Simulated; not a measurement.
**Ta₆HC: geometry relaxation (part 1 of 3)**

Ta₆HC (slab, 8 atoms in the cell), computed with DFT LDA, scalar-relativistic, plane waves, PAW, PAW set soft_1, spin-polarised.

The structure derives from an entry of the Crystallography Open Database. The input holds or restrains some coordinates. Forces given for the steps count only the free coordinates.

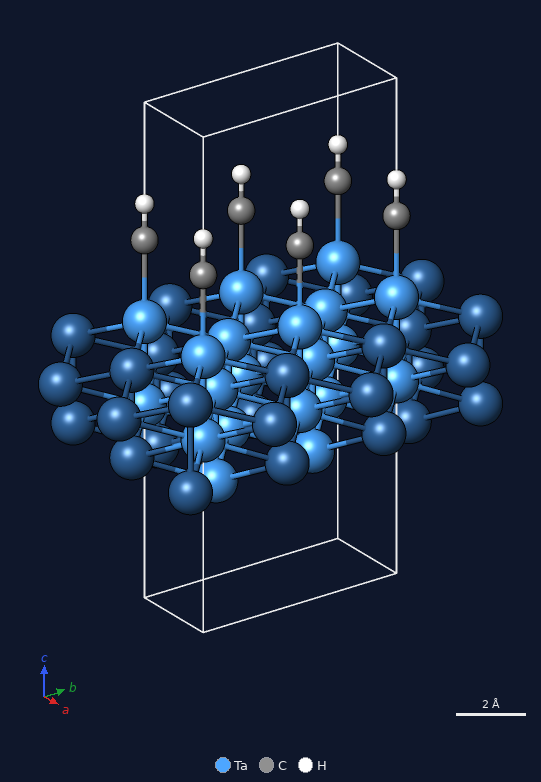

*The input geometry (ball-and-stick view of the 1 × 2 repeat of the cell, with the vacuum cut short, seen slightly off an axis; neighbours outside the cell are drawn fainter). An atom can appear more than once, as a periodic image.*

### Input
```yaml
crystal:
  lattice:
    - [4.6002247505, 0.0, 0.0]
    - [-2.3001123753, 3.9839114971, 0.0]
    - [0.0, 0.0, 21.0017722287]
  atoms:
    - { symbol: Ta, position: [0.6666666667, 0.3333333333, 0.1904601172] }
    - { symbol: Ta, position: [0.3333333333, 0.6666666667, 0.2351714366] }
    - { symbol: Ta, position: [0.0, 0.0, 0.2798827559] }
    - { symbol: Ta, position: [0.6666666667, 0.3333333333, 0.3217918384] }
    - { symbol: Ta, position: [0.3333333333, 0.6666666667, 0.3611059484] }
    - { symbol: Ta, position: [0.0, 0.0, 0.4000506308] }
    - { symbol: C, position: [0.0, 0.0, 0.5171836029], spin: 1.0 }
    - { symbol: H, position: [0.0, 0.0, 0.5695601351] }
basis:
  ecutwfc: 420
kpoints:
  mp_grid: { grid: [6, 6, 1] }
hamiltonian:
  xc: lda
  pseudopotentials: { kind: paw, paw: { folder: soft_1 } }
scf:
  occupations: { method: gaussian, width: 0.1 }
output:
  forces: true
  eigenvalues: true
  populations: true
  write_density: true
  write_potential: true
  elf: true
  volumetric_format: npy
magnetization:
  spin_polarized: true
relax:
  adjacent_minimum: "off"
  f_tol: 0.025
  max_steps: 16
  constraints: [{ sites: [0, 1, 2, 3, 4, 5] }, { sites: [6, 7], fix: xy }]
efield:
  axis: 3
  dipole_correction: true
  ramp_width: 0.04
```

Launched with:
```bash
dft run input.yaml --threads 1 --pin off --max-ram 3072MiB --backend cpu --events-out ev --progress --plain --runs-dir out
```

### Log
```
Warning: [file] the record states the generating functional pbe (its physics header spells it `PBE`), which answers neither for hamiltonian.xc's functional nor for the lda family's — results may be inconsistent (PPs are generated against a specific XC)
Warning: [file] the record states the generating functional pbe (its physics header spells it `PBE`), which answers neither for hamiltonian.xc's functional nor for the lda family's — results may be inconsistent (PPs are generated against a specific XC)
Warning: [file] the record states the generating functional pbe (its physics header spells it `PBE`), which answers neither for hamiltonian.xc's functional nor for the lda family's — results may be inconsistent (PPs are generated against a specific XC)
Engine: dft, x86_64-unknown-linux-gnu
Pseudopotentials: kind: paw
Pseudopotential: Ta, paw, valence charge 13, recommended cutoff 420 eV (normal), [file]
Pseudopotential: C, paw, valence charge 4, recommended cutoff 420 eV (normal), [file]
Pseudopotential: H, paw, valence charge 1, recommended cutoff 420 eV (normal), [file]
Functional definition: SPW92
  exchange = slater_x
  correlation = pw_c
Crystal: 8 atoms, lattice volume = 384.897 Å³
Basis set: ecut = 420 eV, 7613 PW (Γ)
Bands: 51, of which v1, the nominal top of the filled ones, is band 42 counted from 1 (41 counted from 0)
Symmetry: 6 space group operations
k-points: 7 of 36 (time reversal used)
Non-local potential: Ta, projectors of the file, l = 0: 3, l = 1: 2, l = 2: 2, l = 3: 1
Non-local potential: C, projectors of the file, l = 0: 2, l = 1: 2, l = 2: 1
Non-local potential: H, projectors of the file, l = 0: 2, l = 1: 1
PAW form: soft (Blöchl's): semilocal exchange-correlation on the pseudo side does not see the compensation charge
PAW frozen core: Ta, regenerated for the run's functional, and the local potential with it (the file was generated under x = pbe(κ = 0.804, μ = 0.2195149727645171), c = pbe(β = 0.06672455060314922))
PAW frozen core: C, regenerated for the run's functional, and the local potential with it (the file was generated under x = pbe(κ = 0.804, μ = 0.2195149727645171), c = pbe(β = 0.06672455060314922))
PAW one-centre angular grid: Ta, 590 points (default); XC on 64 Gauss nodes
PAW one-centre angular grid: C, 110 points (default); XC on 64 Gauss nodes
PAW one-centre angular grid: H, 110 points (default); XC on 64 Gauss nodes
Initial density: superposition of atomic densities (neutral atoms: chi_scale 0, normalization atom)
Starting moments: Σ|m| = 1 μB on 1 of 8 sites
Initial wavefunctions: pseudopotential atomic-orbital guess
Functional: x = slater, c = lda
SCF iter   1: F=—  HF=-58352.910066 eV  |F-HF|=—  |Δ(HF+E_count)|=         —  Δρ=2.43e-2 (↑2.34e-2 ↓2.43e-2)  dr2=6.45e1  dr2_m=4.69e-2  M=0.841 μB ∫|m|=0.867 μB  β_m=1.00  ethr=3.10e-3  p=-0.000 e·Å  D=-3.07e-7 V/Å  ΔV_dip=0.00 eV  dr2_dipole=2.20e-3  V_vac-E_F(+/−)=7.56/7.56 eV  ⟨swp⟩=9.6  Hψ=3585  notcnv=0
Mixer restart at iter 1: flushing history
efield: sawtooth ramp at fractional position 0.8600 (placed from the atoms, in the widest stretch of the axis that holds none; the zero of the levels goes with the place), width 0.0400; the density the first Hamiltonian is built on has a dipole p = -0.000 e·Å; the dipole correction subtracts the counter field D = -3.07e-7 V/Å, which shifts the + side's vacuum level by +0.00 eV against the − side's; the planar-averaged density in the ramp window peaks in size at 2.7e-6 e/Å³
preconditioner: auto → LDOS  [metal: Δε(μ)=0.015 eV  Ē_g=4.638 eV  σ=0.100 eV  W_gap=0.08  n_scr=68 (ndim 8)  ℏωp=11.2 eV  f_vac=0.542  D(μ)=8.26/eV (n_scr^D=54)]
spin=Collinear: LDOS preconditioning applied to the charge; magnetization (m = ρ↑ − ρ↓) channel mixes plain (no charge-response kernel on spin).
SCF iter   2: F=—  HF=-58348.756593 eV  |F-HF|=—  |Δ(HF+E_count)|=    4.15e0  Δρ=1.58e-2 (↑1.51e-2 ↓1.58e-2)  dr2=2.52e1  dr2_m=2.09e-3  M=0.949 μB ∫|m|=0.973 μB  β_m=0.47  ethr=3.10e-3  p=-0.102 e·Å  D=-4.80e-2 V/Å  ΔV_dip=1.01 eV  dr2_dipole=8.29e-2  V_vac-E_F(+/−)=6.77/5.76 eV  ⟨swp⟩=3.6  Hψ=1291  notcnv=0  defer=37
density mixer auto → msr1: a metal under ldos (density of states about μ 1.83 of a free-electron gas's, 68 screened modes)
SCF iter   3: F=—  HF=-58346.960871 eV  |F-HF|=—  |Δ(HF+E_count)|=    1.80e0  Δρ=7.90e-3 (↑5.96e-3 ↓7.90e-3)  dr2=3.02e0  dr2_m=6.27e-2  M=1.247 μB ∫|m|=1.283 μB  β_m=0.55  ethr=3.10e-3  p=-0.235 e·Å  D=-1.11e-1 V/Å  ΔV_dip=2.32 eV  dr2_dipole=1.80e0  V_vac-E_F(+/−)=5.38/3.06 eV  ⟨swp⟩=5.5  Hψ=1667  notcnv=0  defer=39
SCF iter   4: F=—  HF=-58346.935636 eV  |F-HF|=—  |Δ(HF+E_count)|=   2.52e-2  Δρ=4.99e-3 (↑3.68e-3 ↓4.99e-3)  dr2=4.31e-1  dr2_m=4.87e-2  M=1.404 μB ∫|m|=1.453 μB  β_m=0.74  ethr=3.10e-3  p=-0.159 e·Å  D=-7.47e-2 V/Å  ΔV_dip=1.57 eV  dr2_dipole=1.16e-1  V_vac-E_F(+/−)=5.26/3.69 eV  ⟨swp⟩=4.0  Hψ=917  notcnv=0  defer=28
SCF iter   5: F=—  HF=-58346.993828 eV  |F-HF|=—  |Δ(HF+E_count)|=   5.82e-2  Δρ=3.37e-3 (↑3.37e-3 ↓2.45e-3)  dr2=4.73e-2  dr2_m=2.58e-2  M=1.654 μB ∫|m|=1.722 μB  β_m=0.87  ethr=5.19e-4  p=-0.136 e·Å  D=-6.41e-2 V/Å  ΔV_dip=1.35 eV  dr2_dipole=1.35e-2  V_vac-E_F(+/−)=5.00/3.65 eV  ⟨swp⟩=2.2  Hψ=1067  notcnv=0  defer=28
SCF iter   6: F=—  HF=-58347.035512 eV  |F-HF|=—  |Δ(HF+E_count)|=         —  Δρ=1.39e-3 (↑1.39e-3 ↓1.16e-3)  dr2=2.64e-2  dr2_m=3.26e-3  M=1.798 μB ∫|m|=1.877 μB  β_m=0.87  ethr=5.70e-5  p=-0.111 e·Å  D=-5.23e-2 V/Å  ΔV_dip=1.10 eV  dr2_dipole=7.92e-3  V_vac-E_F(+/−)=4.85/3.75 eV  ⟨swp⟩=3.0  Hψ=1420  notcnv=0  defer=28
SCF iter   7: F=—  HF=-58347.034901 eV  |F-HF|=—  |Δ(HF+E_count)|=   6.12e-4  Δρ=8.08e-4 (↑8.08e-4 ↓5.11e-4)  dr2=1.52e-2  dr2_m=3.36e-4  M=1.807 μB ∫|m|=1.891 μB  β_m=0.74  ethr=3.18e-5  p=-0.111 e·Å  D=-5.22e-2 V/Å  ΔV_dip=1.10 eV  dr2_dipole=4.42e-3  V_vac-E_F(+/−)=4.91/3.81 eV  ⟨swp⟩=2.1  Hψ=1037  notcnv=0  defer=28
SCF iter   8: F=—  HF=-58347.034468 eV  |F-HF|=—  |Δ(HF+E_count)|=   4.33e-4  Δρ=1.90e-4 (↑1.89e-4 ↓1.90e-4)  dr2=3.70e-3  dr2_m=1.07e-5  M=1.811 μB ∫|m|=1.894 μB  β_m=0.81  ethr=1.83e-5  p=-0.115 e·Å  D=-5.41e-2 V/Å  ΔV_dip=1.14 eV  dr2_dipole=1.56e-3  V_vac-E_F(+/−)=4.95/3.81 eV  ⟨swp⟩=2.0  Hψ=938  notcnv=0  defer=28
SCF iter   9: F=—  HF=-58347.034405 eV  |F-HF|=—  |Δ(HF+E_count)|=   6.22e-5  Δρ=8.64e-5 (↑8.64e-5 ↓6.56e-5)  dr2=3.11e-4  dr2_m=7.48e-6  M=1.810 μB ∫|m|=1.892 μB  β_m=0.83  ethr=4.46e-6  p=-0.118 e·Å  D=-5.57e-2 V/Å  ΔV_dip=1.17 eV  dr2_dipole=8.45e-5  V_vac-E_F(+/−)=4.96/3.79 eV  ⟨swp⟩=1.6  Hψ=770  notcnv=0  defer=28
SCF iter  10: F=—  HF=-58347.034400 eV  |F-HF|=—  |Δ(HF+E_count)|=   5.12e-6  Δρ=3.36e-5 (↑3.36e-5 ↓2.36e-5)  dr2=3.97e-5  dr2_m=1.91e-6  M=1.807 μB ∫|m|=1.891 μB  β_m=0.88  ethr=3.74e-7  p=-0.119 e·Å  D=-5.61e-2 V/Å  ΔV_dip=1.18 eV  dr2_dipole=2.06e-5  V_vac-E_F(+/−)=4.96/3.78 eV  ⟨swp⟩=2.0  Hψ=921  notcnv=0  defer=28
iter 11 did not close the SCF: its close was put off for the exchange–correlation potential of the local minority spin (scf_convergence_deferred on its scf_iter line)
SCF iter  11: F=-58347.034400 eV  HF=-58347.034401 eV  |F-HF|=6.14e-7  |Δ(HF+E_count)|=   9.00e-7  Δρ=9.88e-6 (↑9.81e-6 ↓9.88e-6)  dr2=1.48e-6  dr2_m=1.61e-7  M=1.807 μB ∫|m|=1.891 μB  β_m=0.81  ethr=1.88e-8  p=-0.119 e·Å  D=-5.60e-2 V/Å  ΔV_dip=1.18 eV  dr2_dipole=4.92e-8  V_vac-E_F(+/−)=4.96/3.78 eV  ⟨swp⟩=27.1  Hψ=7201  notcnv=0
iter 12 did not close the SCF: its close was put off for an unfilled level that stood over its bar (scf_convergence_deferred on its scf_iter line)
SCF iter  12: F=-58347.034401 eV  HF=-58347.034401 eV  |F-HF|=3.83e-7  |Δ(HF+E_count)|=   2.77e-7  Δρ=4.83e-6 (↑4.83e-6 ↓2.90e-6)  dr2=4.10e-7  dr2_m=3.20e-8  M=1.807 μB ∫|m|=1.891 μB  β_m=0.83  ethr=1.78e-9  p=-0.119 e·Å  D=-5.60e-2 V/Å  ΔV_dip=1.18 eV  dr2_dipole=1.32e-7  V_vac-E_F(+/−)=4.96/3.78 eV  ⟨swp⟩=9.6  Hψ=5785  notcnv=0
iter 13 did not close the SCF: its close was put off for an unfilled level that stood over its bar (scf_convergence_deferred on its scf_iter line)
SCF iter  13: F=-58347.034401 eV  HF=-58347.034401 eV  |F-HF|=6.65e-8  |Δ(HF+E_count)|=   9.19e-8  Δρ=2.90e-6 (↑2.90e-6 ↓1.98e-6)  dr2=8.32e-8  dr2_m=1.63e-8  M=1.806 μB ∫|m|=1.891 μB  β_m=0.83  ethr=4.94e-10  p=-0.119 e·Å  D=-5.60e-2 V/Å  ΔV_dip=1.18 eV  dr2_dipole=2.25e-8  V_vac-E_F(+/−)=4.96/3.79 eV  ⟨swp⟩=8.5  Hψ=5072  notcnv=0
SCF iter  14: F=-58347.034401 eV  HF=-58347.034401 eV  |F-HF|=0.00e0  |Δ(HF+E_count)|=   3.66e-8  Δρ=1.36e-6 (↑1.19e-6 ↓1.36e-6)  dr2=5.06e-9  dr2_m=5.30e-9  M=1.806 μB ∫|m|=1.891 μB  ethr=1.00e-10  p=-0.119 e·Å  D=-5.60e-2 V/Å  ΔV_dip=1.18 eV  dr2_dipole=1.11e-9  V_vac-E_F(+/−)=4.96/3.79 eV  ⟨swp⟩=7.9  Hψ=4888  notcnv=0
SCF 1 converged in 14 iterations: F = -58347.034401 eV  dr2 = 5.06e-9
  greatest PAW one-centre occupation: 0.999 electrons in one spin orbital (limit 2), on the Ta atom at site 3 (counted from 0), in its partial waves of l = 0
relax step   1: F+E_penalty+E_count = -58347.03440150 eV  Δ(F+E_penalty+E_count) = +0.000e0 eV  max|allowed force component| = 3.434e0 eV/Å  Δτ_max = 0.0000 Å  (14 SCF iters, dr2 threshold 1.56e-5 eV, accepted)
Initial density: handed on by an earlier stage of this run
Starting moments: Σ|m| = 1 μB on 1 of 8 sites; this step starts from the density that it was given
Initial wavefunctions: those handed on with the density
iter 1 solved again at ethr=5.17e-4 eV; its pass at ethr=3.10e-3 eV (dr2=4.29e-1 eV) is discarded
```

Cost: the LDA relaxation behind this (8 atoms in its input) took 7 min (wall time) on one thread of Intel Xeon at 2.5 GHz (Skylake/Cascade Lake), with a peak memory of 0.67 GiB. The host was shared with other jobs. The program was a development build.
